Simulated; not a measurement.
# C3H4S: a spread of methods and bases, part 2 of 2

Gaussian basis; the settings change from run to run. Earlier steps stand in the parts before.

## (7) HSE06/aug-cc-pVDZ

Set apart from the defaults: charge +1, multiplicity 2, restricted open-shell orbitals, D3(BJ) with three-body dispersion, the search for lower states set to off.

The input, in.yaml:

```yaml
crystal:
  periodic: [false, false, false]
  atoms:
    - {symbol: C, position_ang: [-0.561512, 1.376158, -0.478204]}
    - {symbol: C, position_ang: [0.171717, 0.377138, -0.084583]}
    - {symbol: C, position_ang: [0.896571, -0.627309, 0.309122]}
    - {symbol: S, position_ang: [0.335406, -2.258149, 0.658224]}
    - {symbol: H, position_ang: [-0.730995, 1.572678, -1.533269]}
    - {symbol: H, position_ang: [-1.025958, 2.052598, 0.234002]}
    - {symbol: H, position_ang: [1.966242, -0.513364, 0.456697]}
    - {symbol: H, position_ang: [-0.959271, -2.036749, 0.382010]}
basis:
  gaussian: {orbitals: aug-cc-pVDZ}
total_charge: 1
magnetization: {spin_polarized: false, initial_magnetization: 1}
hamiltonian: {xc: {name: HSE06}, dispersion: d3bjatm}
scf: {lower_state_search: off}
```

On the command line:

```sh
$ dft run in.yaml --threads 2 --pin off --events-out ev --progress --plain --max-ram 4352MiB
```

Standard output, shortened:

```text
Functional definition: HSE06
  name "HSE06"
  cite "Heyd, Scuseria & Ernzerhof, J. Chem. Phys. 118, 8207 (2003) doi:10.1063/1.1564060"
  cite "Krukau, Vydrov, Izmaylov & Scuseria, J. Chem. Phys. 125, 224106 (2006) doi:10.1063/1.2404663"
  cite "Heyd & Scuseria, J. Chem. Phys. 120, 7274 (2004) doi:10.1063/1.1668634"
  cite "Ernzerhof & Perdew, J. Chem. Phys. 109, 3313 (1998) doi:10.1063/1.476928"
  cite "Perdew, Burke & Ernzerhof, Phys. Rev. Lett. 77, 3865 (1996) doi:10.1103/PhysRevLett.77.3865"
  parent pbe
[...]
  # The whole range is PBE's own exchange, as in plane waves. The composition of these papers is wPBEh.
[...]
1309 factors; their error is unknown
205 factors; integrals over basis functions are off by at most 1.1e-6 eV
[...]
mean field -13993.43744193 eV, -514.2493408983 hartree, gradient 4.4e-6 eV, S^2 0.750000; 0 other end points of the search recorded, 0 dependent functions left out
reference -13993.43750670 eV, -514.2493432786 hartree; 19, 18 occupied and 113, 114 virtual orbitals, 1309 factors
Total energy: -13993.54290016 eV, -514.2532164169 hartree
Checks for a lower state left out: stability, starts, cluster_reference, orbital_swaps, neighbouring_geometries, increment
```

It took 2.3 s on 2 threads of Arm Neoverse V2, shared host.

## (8) B3LYP5/def2-SVP

Options: coordinates scaled by 1.25.

The input, in.yaml:

```yaml
crystal:
  periodic: [false, false, false]
  atoms:
    - {symbol: C, position_ang: [-0.701890, 1.720198, -0.597754]}
    - {symbol: C, position_ang: [0.214647, 0.471422, -0.105728]}
    - {symbol: C, position_ang: [1.120713, -0.784137, 0.386402]}
    - {symbol: S, position_ang: [0.419258, -2.822686, 0.822780]}
    - {symbol: H, position_ang: [-0.913744, 1.965848, -1.916586]}
    - {symbol: H, position_ang: [-1.282448, 2.565748, 0.292503]}
    - {symbol: H, position_ang: [2.457803, -0.641705, 0.570871]}
    - {symbol: H, position_ang: [-1.199089, -2.545936, 0.477513]}
basis:
  gaussian: {orbitals: def2-SVP}
hamiltonian: {xc: {name: B3LYP5}}
output: {forces: true}
```

The command is unchanged.

Standard output, shortened:

```text
Functional definition: B3LYP5
  name "B3LYP5"
  cite "Stephens, Devlin, Chabalowski & Frisch, J. Phys. Chem. 98, 11623 (1994) doi:10.1021/j100096a001"
  cite "Becke, Phys. Rev. A 38, 3098 (1988) doi:10.1103/PhysRevA.38.3098"
  cite "Lee, Yang & Parr, Phys. Rev. B 37, 785 (1988) doi:10.1103/PhysRevB.37.785"
  cite "Vosko, Wilk & Nusair, Can. J. Phys. 58, 1200 (1980) doi:10.1139/p80-159"
[...]
814 factors; integrals over basis functions are off by at most 1.0e-3 eV
[...]
mean field -13992.48454173 eV, -514.2143224620 hartree, gradient 4.2e-5 eV, S^2 0.000000; 0 other end points of the search recorded, 0 dependent functions left out
[...]
reference -13992.48477283 eV, -514.2143309545 hartree; 19, 19 occupied and 61, 61 virtual orbitals, 814 factors
Total energy: -13992.48477283 eV, -514.2143309545 hartree
Atom 0 at    -0.701890     1.720198    -0.597754 Å, force     2.163366    -3.100019     1.202458 eV/Å
Atom 1 at     0.214647     0.471422    -0.105728 Å, force     0.075563    -0.298850     0.093867 eV/Å
Atom 2 at     1.120713    -0.784137     0.386402 Å, force    -1.737958     4.552874    -1.526365 eV/Å
Atom 3 at     0.419258    -2.822686     0.822780 Å, force    -2.596357     3.789955    -1.462334 eV/Å
Atom 4 at    -0.913744     1.965848    -1.916586 Å, force     0.867045    -0.998335     4.444645 eV/Å
Atom 5 at    -1.282448     2.565748     0.292503 Å, force     2.087892    -2.984771    -2.869799 eV/Å
Atom 6 at     2.457803    -0.641705     0.570871 Å, force    -4.555473    -0.457119    -0.636151 eV/Å
Atom 7 at    -1.199089    -2.545936     0.477513 Å, force     3.695922    -0.503734     0.753678 eV/Å
Dipole moment:    -0.134295     0.184589    -0.072539 e Å
```

Wall time 1.1 s (2 threads of Arm Neoverse V2, shared host).

Largest force 5.107 eV/Å, dipole 1.15 D.

## (9) wB97/def2-TZVPP

Set apart from the defaults: unrestricted orbitals, atoms shaken by 0.15 Å.

The input, in.yaml:

```yaml
crystal:
  periodic: [false, false, false]
  atoms:
    - {symbol: C, position_ang: [-0.431796, 1.412330, -0.558204]}
    - {symbol: C, position_ang: [0.057177, 0.376700, -0.181706]}
    - {symbol: C, position_ang: [0.656222, -0.613585, 0.401559]}
    - {symbol: S, position_ang: [0.024805, -2.337863, 0.883423]}
    - {symbol: H, position_ang: [-0.489160, 1.356510, -1.344816]}
    - {symbol: H, position_ang: [-1.070459, 2.208521, 0.243156]}
    - {symbol: H, position_ang: [1.976181, -0.577054, 0.646477]}
    - {symbol: H, position_ang: [-1.084222, -2.053656, 0.459705]}
basis:
  gaussian: {orbitals: def2-TZVPP}
magnetization: {spin_polarized: true, initial_magnetization: 0}
hamiltonian: {xc: {name: wB97}}
output: {forces: true}
```

Same command.

Standard output, shortened:

```text
Functional definition: wB97
  name "wB97"
  cite "Chai & Head-Gordon, J. Chem. Phys. 128, 084106 (2008) doi:10.1063/1.2834918"
  cite "Becke, J. Chem. Phys. 107, 8554 (1997) doi:10.1063/1.475007"
[...]
  # The coefficients of nought are those of the uniform gas.
[...]
      + integral(e_c_pw_opposite_spin*poly(b97_u_opposite, 1, cos1, cos2, cos3, cos4))
1060 factors; their error is unknown
310 factors; integrals over basis functions are off by at most 2.1e-5 eV
[...]
mean field -14004.83136605 eV, -514.6680598866 hartree, gradient 4.1e-5 eV, S^2 0.000000; 0 other end points of the search recorded, 0 dependent functions left out
[...]
reference -14004.83135636 eV, -514.6680595307 hartree; 19, 19 occupied and 172, 172 virtual orbitals, 1060 factors
Total energy: -14004.83135636 eV, -514.6680595307 hartree
Atom 0 at    -0.431796     1.412330    -0.558204 Å, force    -3.716576     8.979073    24.439147 eV/Å
Atom 1 at     0.057177     0.376700    -0.181706 Å, force     3.843413    -6.992452     4.985507 eV/Å
Atom 2 at     0.656222    -0.613585     0.401559 Å, force     4.559772    -2.723015     1.401376 eV/Å
Atom 3 at     0.024805    -2.337863     0.883423 Å, force     4.380609     1.767841     0.562504 eV/Å
Atom 4 at    -0.489160     1.356510    -1.344816 Å, force    -2.651050     0.650221   -26.196610 eV/Å
Atom 5 at    -1.070459     2.208521     0.243156 Å, force     2.303114    -2.402517    -2.911162 eV/Å
Atom 6 at     1.976181    -0.577054     0.646477 Å, force    -4.615810     0.094274    -0.894452 eV/Å
Atom 7 at    -1.084222    -2.053656     0.459705 Å, force    -4.103473     0.626574    -1.386311 eV/Å
Dipole moment:    -0.139560     0.224453    -0.094021 e Å
```

Run time: 10 s. Hardware: 2 threads of Arm Neoverse V2, shared host.

Largest force 26.338 eV/Å, dipole 1.35 D, ⟨S²⟩ 0.000.

## (10) LC-wPBE/STO-3G

Set apart from the defaults: relativity set to none.

The input, in.yaml:

```yaml
crystal:
  periodic: [false, false, false]
  atoms:
    - {symbol: C, position_ang: [-0.561512, 1.376158, -0.478204]}
    - {symbol: C, position_ang: [0.171717, 0.377138, -0.084583]}
    - {symbol: C, position_ang: [0.896571, -0.627309, 0.309122]}
    - {symbol: S, position_ang: [0.335406, -2.258149, 0.658224]}
    - {symbol: H, position_ang: [-0.730995, 1.572678, -1.533269]}
    - {symbol: H, position_ang: [-1.025958, 2.052598, 0.234002]}
    - {symbol: H, position_ang: [1.966242, -0.513364, 0.456697]}
    - {symbol: H, position_ang: [-0.959271, -2.036749, 0.382010]}
basis:
  gaussian: {orbitals: STO-3G}
hamiltonian: {xc: {name: LC-wPBE}, pseudopotentials: {relativity: none}}
output: {forces: true}
```

The command is unchanged.

Standard output, shortened:

```text
Functional definition: LC-wPBE
  name "LC-wPBE"
  cite "Vydrov & Scuseria, J. Chem. Phys. 125, 234109 (2006) doi:10.1063/1.2409292"
  cite "Heyd & Scuseria, J. Chem. Phys. 120, 7274 (2004) doi:10.1063/1.1668634"
  cite "Ernzerhof & Perdew, J. Chem. Phys. 109, 3313 (1998) doi:10.1063/1.476928"
  cite "Perdew, Burke & Ernzerhof, Phys. Rev. Lett. 77, 3865 (1996) doi:10.1103/PhysRevLett.77.3865"
  parent pbe
[...]
357 factors; integrals over basis functions are off by at most 2.5e-5 eV
174 factors; integrals over basis functions are off by at most 1.7e-6 eV
[...]
mean field -13844.76112097 eV, -508.7855868794 hartree, gradient 3.3e-5 eV, S^2 0.000000; 0 other end points of the search recorded, 0 dependent functions left out
[...]
reference -13844.76112097 eV, -508.7855868796 hartree; 19, 19 occupied and 9, 9 virtual orbitals, 357 factors
Total energy: -13844.76112097 eV, -508.7855868796 hartree
Atom 0 at    -0.561512     1.376158    -0.478204 Å, force     0.049953    -0.078568     0.029588 eV/Å
Atom 1 at     0.171717     0.377138    -0.084583 Å, force    -0.041329     0.084531    -0.029535 eV/Å
Atom 2 at     0.896571    -0.627309     0.309122 Å, force    -0.103115    -0.400116     0.091268 eV/Å
Atom 3 at     0.335406    -2.258149     0.658224 Å, force     0.167313    -0.291995     0.107264 eV/Å
Atom 4 at    -0.730995     1.572678    -1.533269 Å, force    -0.115118     0.148675    -0.310172 eV/Å
Atom 5 at    -1.025958     2.052598     0.234002 Å, force    -0.190885     0.271844     0.144764 eV/Å
Atom 6 at     1.966242    -0.513364     0.456697 Å, force     0.392327     0.112912     0.034840 eV/Å
Atom 7 at    -0.959271    -2.036749     0.382010 Å, force    -0.159146     0.152718    -0.068018 eV/Å
Dipole moment:    -0.115291     0.034208    -0.028536 e Å
```

Run time: 0.6 s. Hardware: 2 threads of Arm Neoverse V2, shared host.

Largest force 0.423 eV/Å, dipole 0.59 D.

## (11) All runs side by side

```
              level  charge  multiplicity  geometry  functions  energy (eV)    time
        PBE0/6-31G*       1             2    shaken         72   -13992.668   1.4 s
    SPW92/def2-TZVP       0             1   relaxed        154   -13944.176  0.85 s
 PBE0-DH/def2-mTZVP       0             1    shaken         91   -13991.525   3.7 s
   BLYP/aug-cc-pVDZ       0             1   relaxed        132   -14008.918   2.8 s
PBE0-DH/aug-pcseg-2      -1             2   relaxed        280   -14002.715    93 s
  HSE06/aug-cc-pVDZ       1             2   relaxed        132   -13993.543   2.3 s
    B3LYP5/def2-SVP       0             1    scaled         80   -13992.485   1.1 s
    wB97/def2-TZVPP       0             1    shaken        191   -14004.831    10 s
     LC-wPBE/STO-3G       0             1   relaxed         28   -13844.761   0.6 s
```

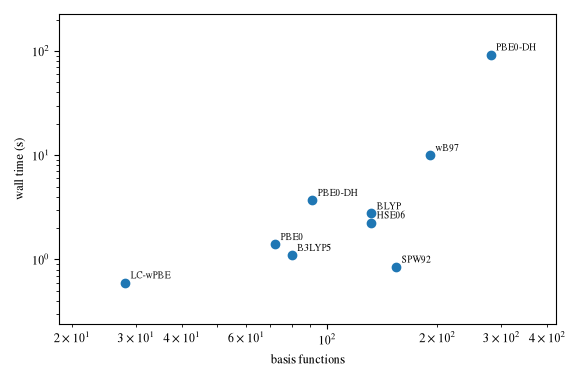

Wall time against the number of basis functions (shared host).

## (12) Results

This closing draws on all 2 parts.

```
                                         quantity                      value
                                             runs                          9
                                         quickest      LC-wPBE/STO-3G, 0.6 s
                                          slowest  PBE0-DH/aug-pcseg-2, 93 s
spread of total energies, same state and geometry                   164.2 eV
                  dipole, same state and geometry             0.59 to 0.93 D
```

What this shows: Run time spans a factor of 154, from LC-wPBE/STO-3G to PBE0-DH/aug-pcseg-2. The jobs differ in tasks and options as well as level. Total energies at one charge and spin differ by 164 eV between levels, so only differences within one level mean anything. At the PBE0-D4/def2-TZVP geometry and in the same state, runs without warnings or point charges leave forces up to 1.15 eV/Å (BLYP/aug-cc-pVDZ), against 58.1 eV/Å where the atoms were moved.
